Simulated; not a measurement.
**V_Li (site 2) in Li3As (P6_3/mmc): charge-transition levels and formation energies**

Charge states of V_Li (site 2) in Li3As (P6_3/mmc), set against the band edges. Model: a cell of 72 host atoms with 1 Li taken out.

Calculated with an electronic-structure code; place-levels on PBEsol runs: charge-transition levels and formation energies with image-charge correction and potential alignment at the atomic sites.

## Step 1: The starting structure

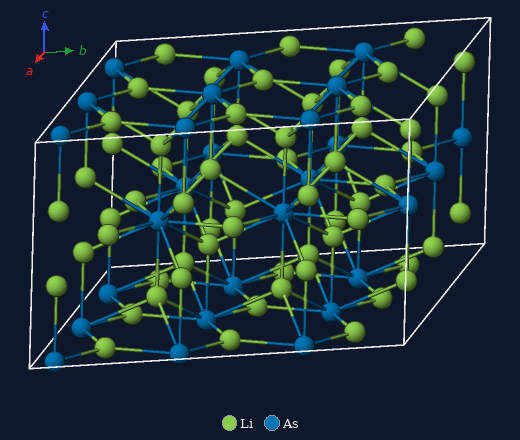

The cell as given, slightly off an axis (lithium green, arsenic blue). Some periodic images of atoms are drawn too.

The cell holds 71 atoms: 53 Li and 18 As. Cell: a = 12.987 Å, b = 12.987 Å, c = 7.729 Å, α = 90.0°, β = 90.0°, γ = 120.0°. It derives from Li3As (space group P6_3/mmc). Nearest the centre at fractional (0.667, 0.667, 0.750): As48 at 2.50 Å, As40 at 2.50 Å, As71 at 2.50 Å, Li59 at 2.81 Å, Li62 at 2.81 Å, Li35 at 2.81 Å, Li38 at 2.81 Å, Li66 at 2.81 Å.

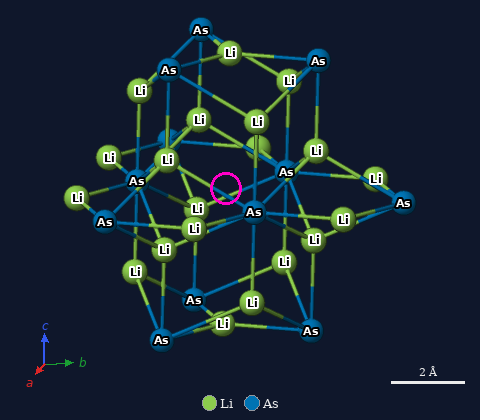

The atoms within 5 Å of the centre. A ring marks the centre wherever it is empty.

Structure file:

```xyz
71
Lattice="12.9871 0.0000 0.0000 -6.4935 11.2472 0.0000 0.0000 0.0000 7.7292" Properties=species:S:1:pos:R:3 pbc="T T T"
Li    0.0000    0.0000    1.9323
Li    0.0000    0.0000    5.7969
Li    0.0000    2.4994    4.5188
Li    2.1645    1.2497    0.6542
Li    2.1645    1.2497    3.2104
Li    0.0000    2.4994    7.0750
As    0.0000    2.4994    1.9323
As    2.1645    1.2497    5.7969
Li   -2.1645    3.7491    1.9323
Li   -2.1645    3.7491    5.7969
Li   -2.1645    6.2484    4.5188
Li    0.0000    4.9987    0.6542
Li    0.0000    4.9987    3.2104
Li   -2.1645    6.2484    7.0750
As   -2.1645    6.2484    1.9323
As    0.0000    4.9987    5.7969
Li   -4.3290    7.4981    1.9323
Li   -4.3290    7.4981    5.7969
Li   -4.3290    9.9975    4.5188
Li   -2.1645    8.7478    0.6542
Li   -2.1645    8.7478    3.2104
Li   -4.3290    9.9975    7.0750
As   -4.3290    9.9975    1.9323
As   -2.1645    8.7478    5.7969
Li    4.3290    0.0000    1.9323
Li    4.3290    0.0000    5.7969
Li    4.3290    2.4994    4.5188
Li    6.4935    1.2497    0.6542
Li    6.4935    1.2497    3.2104
Li    4.3290    2.4994    7.0750
As    4.3290    2.4994    1.9323
As    6.4935    1.2497    5.7969
Li    2.1645    3.7491    1.9323
Li    2.1645    3.7491    5.7969
Li    2.1645    6.2484    4.5188
Li    4.3290    4.9987    0.6542
Li    4.3290    4.9987    3.2104
Li    2.1645    6.2484    7.0750
As    2.1645    6.2484    1.9323
As    4.3290    4.9987    5.7969
Li    0.0000    7.4981    1.9323
Li    0.0000    7.4981    5.7969
Li    0.0000    9.9975    4.5188
Li    2.1645    8.7478    0.6542
Li    2.1645    8.7478    3.2104
Li    0.0000    9.9975    7.0750
As    0.0000    9.9975    1.9323
As    2.1645    8.7478    5.7969
Li    8.6581    0.0000    1.9323
Li    8.6581    0.0000    5.7969
Li    8.6581    2.4994    4.5188
Li   10.8226    1.2497    0.6542
Li   10.8226    1.2497    3.2104
Li    8.6581    2.4994    7.0750
As    8.6581    2.4994    1.9323
As   10.8226    1.2497    5.7969
Li    6.4935    3.7491    1.9323
Li    6.4935    3.7491    5.7969
Li    6.4935    6.2484    4.5188
Li    8.6581    4.9987    0.6542
Li    8.6581    4.9987    3.2104
Li    6.4935    6.2484    7.0750
As    6.4935    6.2484    1.9323
As    8.6581    4.9987    5.7969
Li    4.3290    7.4981    1.9323
Li    4.3290    9.9975    4.5188
Li    6.4935    8.7478    0.6542
Li    6.4935    8.7478    3.2104
Li    4.3290    9.9975    7.0750
As    4.3290    9.9975    1.9323
As    6.4935    8.7478    5.7969
```

Known beforehand: the electronic dielectric constant, (7.53, 7.53, 7.64), and the static one, (12.05, 12.05, 12.19), computed on the host (DFPT, PBEsol).

The cell's shortest repeat is 7.7 Å.

## Step 2: What was run first

A transition level is the Fermi level at which two charge states cost the same, so each charge needs its own total energy, at its own relaxed structure.

Random displacements of about 0.03 Å break the site symmetry at the start, so that the relaxation can reach a distorted minimum if there is one. Forces are taken at the zone centre alone. The cell holds 1 electron more than the neutral one, with a uniform background that keeps it neutral on the whole.

One state's input; the others differ in charge, spin, start and seed, and in occupations where the table says so.

Contents of qm1.relax/input.yaml:

```yaml
crystal:
  lattice:
    - [4.32903254, -3.0e-08, 0.0]
    - [-2.16451625, 3.74905217, 0.0]
    - [0.0, 0.0, 7.72919094]
  atoms:
    - { symbol: Li, position: [0.0, 0.0, 0.25] }
    - { symbol: Li, position: [0.0, 0.0, 0.75] }
    - { symbol: Li, position: [0.33333333, 0.66666667, 0.58463474] }
    - { symbol: Li, position: [0.66666667, 0.33333333, 0.08463474] }
    - { symbol: Li, position: [0.66666667, 0.33333333, 0.41536526] }
    - { symbol: Li, position: [0.33333333, 0.66666667, 0.91536526] }
    - { symbol: As, position: [0.33333333, 0.66666667, 0.25] }
    - { symbol: As, position: [0.66666667, 0.33333333, 0.75] }
  supercell: [3, 3, 1]
  defects: [{ vacancy: 65 }]
total_charge: -1
basis:
  ecutwfc: 420
  xc_grid: 2
hamiltonian:
  xc: pbesol
kpoints:
  mp_grid: { grid: [1, 1, 1] }
scf:
  occupations: { method: fixed }
  max_iter: 100
output:
  forces: true
  charged_corrections:
    epsilon: [7.53, 7.53, 7.64]
    static_epsilon: [12.05, 12.05, 12.19]
relax:
  f_tol: 0.03
  max_steps: 80
  random_displacement: { amplitude: 0.03, seed: 4923 }
checkpoint:
  write: "../qm1.relax.run"
  compress: false
  write_wavefunctions: true
  write_every: 100000
```

Started as:

```sh
$ dft run input.yaml --threads 4 --pin off --max-ram 6594MiB --backend cpu --events-out ev --progress --plain --runs-dir out
```

Defect states can disperse in a cell of this size, so the energy is taken again at a 2×2×2 shifted mesh, on the relaxed structure.

The run of this state that the levels use, under PBEsol:

Contents of qm1.point/input.yaml:

```yaml
crystal:
  checkpoint: "../qm1.relax.run"
  host: checkpoint
total_charge: -1
basis:
  ecutwfc: 420
  xc_grid: 2
hamiltonian:
  xc: pbesol
kpoints:
  mp_grid: { grid: [2, 2, 2], shift: [0.5, 0.5, 0.5] }
scf:
  occupations: { method: fermi_dirac, width: 0.01 }
  max_iter: 100
output:
  forces: true
  eigenvalues: true
  charged_corrections:
    epsilon: [7.53, 7.53, 7.64]
    static_epsilon: [12.05, 12.05, 12.19]
    defect_position: [0.666667, 0.666667, 0.75]
  eigenstates: { localisation: true }
  populations: true
  band_densities: [{ bands: [v1, v1] }, { bands: [c1, c1] }]
  write_density: true
  write_potential: true
  volumetric_format: npy
  elf: true
checkpoint:
  read: "../qm1.relax.run"
  write: "../qm1.point.run"
  compress: false
  write_wavefunctions: false
  write_every: 100000
```

Relaxations under PBEsol at the zone centre alone; times on 4 threads of Arm Neoverse V2, shared host:

```csv
charge,moment (μB),occupations,outcome,steps,largest displacement against the far atoms (Å),time
−1,0,fixed,converged,8,0.91,44 s
0,1,fixed,not converged,-,-,95 s
0,1,fermi-dirac,converged,4,0.30,68 s
+1,0,fixed,not converged,-,-,33 s
+1,0,fermi-dirac,converged,4,0.26,29 s
+1,2,fixed,converged,3,0.24,42 s
```

Single points under PBEsol at a 2×2×2 shifted mesh; times on 4 threads of Arm Neoverse V2, shared host:

```csv
charge,moment (μB),occupations,outcome,time
−1,0,fermi-dirac,converged,1.7 min
0,1,fermi-dirac,converged,4.9 min
+1,0,fermi-dirac,converged,93 s
+1,2,fermi-dirac,converged,5.9 min
```

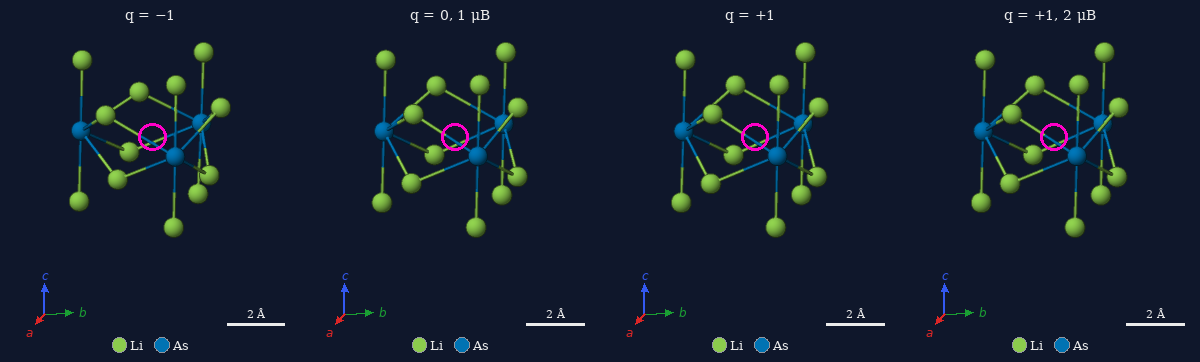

The structures near the centre after relaxation with PBEsol, by charge. A ring marks the centre wherever it is empty.

Distances (Å) from the ideal centre to the nearest atoms after relaxation with PBEsol:

```csv
charge,moment (μB),1.,2.,3.,4.,5.,6.
−1,0,Li 1.99,Li 2.17,Li 2.42,As 2.55,As 2.56,As 2.57
0,1,Li 2.54,As 2.54,As 2.54,As 2.54,Li 2.55,Li 2.55
+1,0,As 2.53,As 2.53,As 2.54,Li 2.57,Li 2.57,Li 2.58
+1,2,As 2.54,As 2.54,As 2.54,Li 2.59,Li 2.59,Li 2.59
```

## Step 3: Levels against the band edges, PBEsol

A charged cell interacts with its images and the background, and its potential has another zero than the host's. place-levels removes the first by a point-charge model, screened by the static dielectric constant since the ions have relaxed around the charge, and the second by comparing potentials at atoms far from the defect.

The host is a run of the defect-free crystal in the same cutoffs, grids and k-points, so that basis and sampling errors cancel in part in the differences. The host is run in a cell of 8 atoms on a matching mesh. Its band edges are searched through the zone by a band path, so the gap is smaller than, or equal to, that on the mesh. Chemical potentials are energies per atom of Li (bcc), run with the same functional and cutoff.

Contents of levels.point.yaml:

```yaml
host:
  run: host.point.run
states: [qm1.point.run, q0_M1.point.run, qp1.point.run, qp1_M2.point.run]
geometry_from:
  qm1.point.run: qm1.relax.run
  q0_M1.point.run: q0_M1.relax_smeared.run
  qp1.point.run: qp1.relax_smeared.run
  qp1_M2.point.run: qp1_M2.relax.run
  host.point.run: host.relax.run
chemical_potentials:
  Li:
    energy: -202.99658
    dataset: "<sha256 of the dataset>"
```

Started as:

```sh
$ dft place-levels levels.point.yaml -- --threads 4 --pin off --max-ram 6594MiB
```

Numbers of over 12 decimals in the logs are rounded to 6 here.

The log of the run:

```text
[... repeated set-up lines and file paths are left out, and long positions are rounded to six places ...]
(+1/0) 0.000 eV above the valence edge (-0.291 eV without the band-filling correction), 0.554 eV under the conduction edge
(0/-1) 0.173 eV above the valence edge, 0.381 eV under the conduction edge
formation energy of charge +1: +1.918 eV with the Fermi level at the valence edge
formation energy of charge 0: +1.918 eV with the Fermi level at the valence edge
formation energy of charge -1: +2.091 eV with the Fermi level at the valence edge
  edges by pbesol, gap 0.554 eV; the host is sampled to repeats of 25.97 Å
  the defect's cells are sampled to repeats of 25.97 Å, like sampling
  charge +1: -97447.0054 eV with its correction of +0.019 eV, at epsilon [12.05, 12.05, 12.19], aligned at sites: -0.1328 eV, mean over 56 atomic sites at or beyond 3.86 Å from the defect at [0.6667, 0.6667, 0.7500], with +0.000000 for the charge's moments [...]
  states[2] (qp1.point.run): levels filled in part (TS 0.011 eV): its energy is of no whole electron's
  charge 0: +0.000 eV for its dipole among its images, +0.000 omitted
  states[1] (q0_M1.point.run): levels filled in part (TS 0.005 eV): its energy is of no whole electron's
  charge -1: -97438.2561 eV with its correction of +0.193 eV, at epsilon [12.05, 12.05, 12.19], aligned at sites: -0.0406 eV, mean over 56 atomic sites at or beyond 3.86 Å from the defect at [0.6667, 0.6667, 0.7500], with +0.000000 for the charge's moments [...]
  charge +1: states[3] (qp1_M2.point.run) stands 0.145 eV higher, with a moment of 2.00 μB against 0.00
  states[3] (qp1_M2.point.run): levels filled in part (TS 0.007 eV): its energy is of no whole electron's
  of states[2] (qp1.point.run): how wide its charge is, is not read beside other atoms or cores, and a band state would take no correction. [...]
  of states[1] (q0_M1.point.run): its moments are held at its close (magnetization.spin_locking), by a field of 0.070 eV a Bohr magneton, and its energy and levels are of the state that this holds: a run that lets them go can end lower
  of states[0] (qm1.point.run): how wide its charge is, is not read beside other atoms or cores, and a band state would take no correction. [...]
  of states[3] (qp1_M2.point.run): how wide its charge is, is not read beside other atoms or cores, and a band state would take no correction. [...]
```

The job ended after 0.24 s (4 threads of Arm Neoverse V2, shared host).

Under PBEsol the gap is 0.55 eV, (+1/0) 0.00 (with band filling), (0/−1) 0.17 eV.

Levels between the charges placed, in eV above the valence top:

|  | gap (eV) | (+1/0) | (0/−1) |
| --- | --- | --- | --- |
| PBEsol | 0.55 | 0.00 | 0.17 |

Corrections by state:

```csv
charge,moment (μB),image terms and alignment (eV),band filling (eV),ε used,"over the lowest of its charge, as the program ranks them, band filling apart (eV)"
+1,0.0,0.019,-0.291,"principal values (12.05, 12.05, 12.19)",0.000
0,1.0,0.000,-,-,0.000
−1,0.0,0.193,-,"principal values (12.05, 12.05, 12.19)",0.000
+1,2.0,0.021,-,"principal values (12.05, 12.05, 12.19)",0.145
```

From the program's caveats on the states, each cut to its opening words:

- charge +1, −1, +1 (2 μB): how wide its charge is, is not read beside other atoms or cores, and a band state would take no correction
- charge +1: a band-filling correction moves a carrier to the host's band edge, which changes its energy by -0.291 eV
- charge +1: its alignment with the host at atomic sites is doubtful: the mean over the far sites moves by +0.0794 eV from their farther parts to their nearer, more than [...]
- charge 0 (1 μB): its moments are held at its close (magnetization.spin_locking), by a field of 0.070 eV a Bohr magneton, and its energy and levels are of the state that this [...]
- charge −1: the host's ions (past the first shell or, of a walk that freed a part, those that it held) aren't shown at rest: they stand up to 0.310 Å off their sites, 0.31 [...]
- charge +1 (2 μB): its alignment with the host at atomic sites is doubtful: the mean over the far sites moves by +0.0724 eV from their farther parts to their nearer, more than [...]
- charge +1 (2 μB): its moments are held at its close (magnetization.spin_locking), by a field of 0.148 eV a Bohr magneton, and its energy and levels are of the state that this [...]

The host's formation energy from the elements is -0.716 eV per atom; it sets how far the chemical potentials can move.

Limit set by the element alone; other compounds of these elements are not counted. Chemical potentials from the elements' reference states: As 0.00 eV, Li -0.95 eV. Formation energy by charge state (As-rich; gap 0.55 eV):

| charge | at valence top (eV) | at conduction bottom (eV) | correction included (eV) |
| --- | --- | --- | --- |
| +1 | 0.96 | 1.52 | -0.27 |
| 0 | 0.96 | 0.96 | 0.00 |
| −1 | 1.14 | 0.58 | 0.19 |

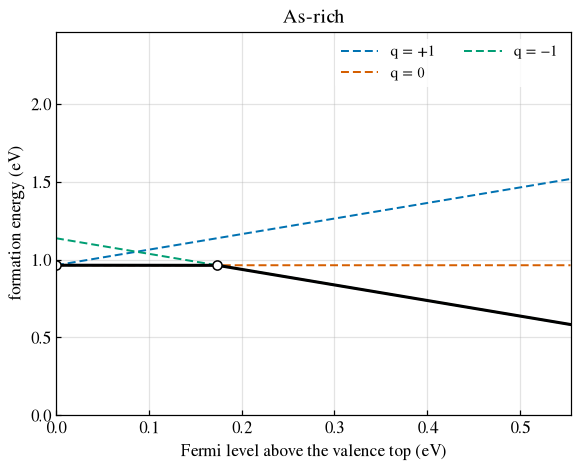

Formation energy against Fermi level; the thick line follows the lowest charge state and circles mark the transition levels.

Limit set by the element alone; other compounds of these elements are not counted. Chemical potentials from the elements' reference states: Li 0.00 eV, As -2.86 eV. Formation energy by charge state (Li-rich; gap 0.55 eV):

| charge | at valence top (eV) | at conduction bottom (eV) | correction included (eV) |
| --- | --- | --- | --- |
| +1 | 1.92 | 2.47 | -0.27 |
| 0 | 1.92 | 1.92 | 0.00 |
| −1 | 2.09 | 1.54 | 0.19 |

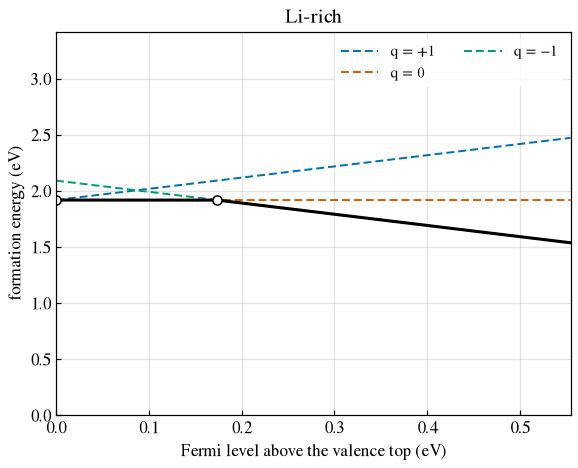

Formation energy against Fermi level; the thick line follows the lowest charge state and circles mark the transition levels.

## Step 4: Placing the levels, LDA

LDA on the same structure is run to see how far the result rests on the functional, though not on the errors that semilocal functionals share; the sampling changes too, to the zone centre alone, so differences hold both changes.

Contents of qm1.lda/input.yaml:

```yaml
crystal:
  checkpoint: "../qm1.relax.run"
  host: checkpoint
total_charge: -1
basis:
  ecutwfc: 420
  xc_grid: 2
hamiltonian:
  xc: lda
kpoints:
  mp_grid: { grid: [1, 1, 1] }
scf:
  occupations: { method: fermi_dirac, width: 0.01 }
  max_iter: 100
output:
  forces: true
  eigenvalues: true
  charged_corrections:
    epsilon: [7.53, 7.53, 7.64]
    static_epsilon: [12.05, 12.05, 12.19]
    defect_position: [0.666667, 0.666667, 0.75]
checkpoint:
  write: "../qm1.lda.run"
  compress: false
  write_wavefunctions: false
  write_every: 100000
```

Wall time 8.3 s (4 threads); peak memory 1.2 GiB.

Contents of levels.lda.yaml:

```yaml
host:
  run: host.lda.run
states: [qm1.lda.run, q0_M1.lda.run, qp1.lda.run, qp1_M2.lda.run]
geometry_from:
  qm1.lda.run: qm1.relax.run
  q0_M1.lda.run: q0_M1.relax_smeared.run
  qp1.lda.run: qp1.relax_smeared.run
  qp1_M2.lda.run: qp1_M2.relax.run
  host.lda.run: host.relax.run
chemical_potentials:
  Li:
    energy: -201.638948
    dataset: "<sha256 of the dataset>"
```

Started as:

```sh
$ dft place-levels levels.lda.yaml -- --threads 4 --pin off --max-ram 6594MiB
```

The log of the run:

```text
(+1/0) 0.020 eV beneath the valence edge (-0.055 eV without the band-filling correction), in the valence band
(0/-1) 0.115 eV above the valence edge, 0.362 eV under the conduction edge
formation energy of charge +1: +1.709 eV with the Fermi level at the valence edge
formation energy of charge 0: +1.689 eV with the Fermi level at the valence edge
formation energy of charge -1: +1.803 eV with the Fermi level at the valence edge
  edges by lda, gap 0.477 eV; the host is sampled to repeats of 7.73 Å
[... the lines on each state left out ...]
```

Run time: 0.24 s. Hardware: 4 threads.

Under LDA the gap is 0.48 eV, (+1/0) -0.02 (outside the gap) (with band filling), (0/−1) 0.11 eV; the stage before (PBEsol, at other k-points) gave a gap of 0.55 eV and levels within 0.06 eV of these.

## Step 5: What a wrong or other choice does

The levels are placed again with one choice changed, to see how much they rest on it.

levels.try0.yaml is levels.point.yaml with these lines changed:

```diff
+epsilon: 1.0001
+static_epsilon: 1.0001
```

Started as:

```sh
$ dft place-levels levels.try0.yaml -- --threads 4 --pin off --max-ram 6594MiB
```

The log of the run:

```text
[...]
(0/-1) 0.795 eV above the valence edge (+1.332 eV without the band-filling correction), in the conduction band
formation energy of charge +1: +1.918 eV with the Fermi level at the valence edge
formation energy of charge 0: +1.918 eV with the Fermi level at the valence edge
formation energy of charge -1: +2.713 eV with the Fermi level at the valence edge
  edges by pbesol, gap 0.554 eV; the host is sampled to repeats of 25.97 Å
[... the lines on each state left out ...]
```

It took 0.24 s on 4 threads of Arm Neoverse V2, shared host.

The change: no screening of the image charge.

Levels in eV above the valence top; the changed ones are not the defect's:

```csv
,gap (eV),(+1/0),(0/−1)
changed,0.55,0.00,0.80
as set up,0.55,0.00,0.17
```

The largest shift is 0.62 eV, band-filling terms included.

## Step 6: Cost and result

Levels between neighbouring charges, in eV above each run's own valence top:

|  | gap (eV) | (+1/0) | (0/−1) | CPU time a state at this stage (restarts are quicker than cold starts) |
| --- | --- | --- | --- | --- |
| PBEsol, 2×2×2 shifted mesh | 0.55 | 0.00 | 0.17 | 14 min |
| LDA on PBEsol structures, zone centre alone | 0.48 | -0.02 | 0.11 | 67 s |

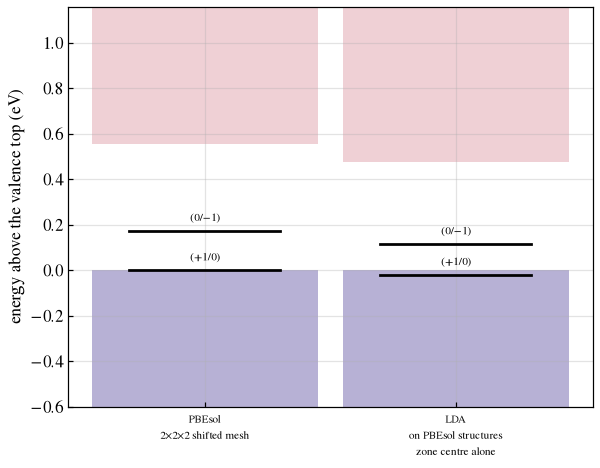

Levels between stable charges at each rung, each against its own band edges (shaded).

## Step 7: Summary of results

* gap of the host: 0.55 eV (PBEsol)
* level (plus 1/0): 0.00 eV above the valence top (-0.29 eV above the valence top without the band-filling term)
* level (0/minus 1): 0.17 eV above the valence top
* lowest of the charges placed, just above the valence top (0.02 eV): 0
* lowest of the charges placed, just below the conduction bottom (0.02 eV): −1
* lowest formation energy at mid-gap of the charges run, As-rich: 0.86 eV
* lowest formation energy at mid-gap of the charges run, Li-rich: 1.81 eV

In words: Of the charges placed (−1, 0 and +1), the lowest changes at 0.17 eV (0/−1) above the valence top, in a gap of 0.55 eV. (0/−1) lies nearer to a band edge than the share of the finite-size correction in it (0.19 eV), and that correction holds for a localised charge alone. Charges below −1 were not placed, so these runs say nothing of levels that involve them. States placed: +1 at 0 μB and 2 μB; 0 at 1 μB; −1 at 0 μB. Other spin states or structures, where not listed, weren't placed. The program finds carriers beyond a band edge of the host and adds a band-filling term at charge +1 (-0.29 eV); steps to such a charge show no bound level, and a defect level inside a band would be read the same way. The program doubts the alignment of potentials for at least one state, a sign that the cell is small. What this leaves open: the images are only 7.7 Å apart; PBEsol makes the gap too small and tends to spread out bound carriers; force components of up to 0.37 eV/Å remain in a run at the final settings.

[Logs are printed without paths, hosts, clocks, repeated set-up lines and the standing remarks that a program may print on its own settings, such as how far it seeks lower states.]

[Hosts, paths, dates, database ids (printed as entryN), source tags and the programs' standing remarks are cut or masked in the printed files.]

[Where a table of states has a column of steps, it counts the stored structures, which are thinned; the runs took as many ionic steps or more.]

[A defect's name tells the site on which it was built; relaxed atoms can leave that site.]

[For some hosts the program warned that the k-mesh of the response run may be too coarse for force constants and the static dielectric constant; such warnings are not shown here.]
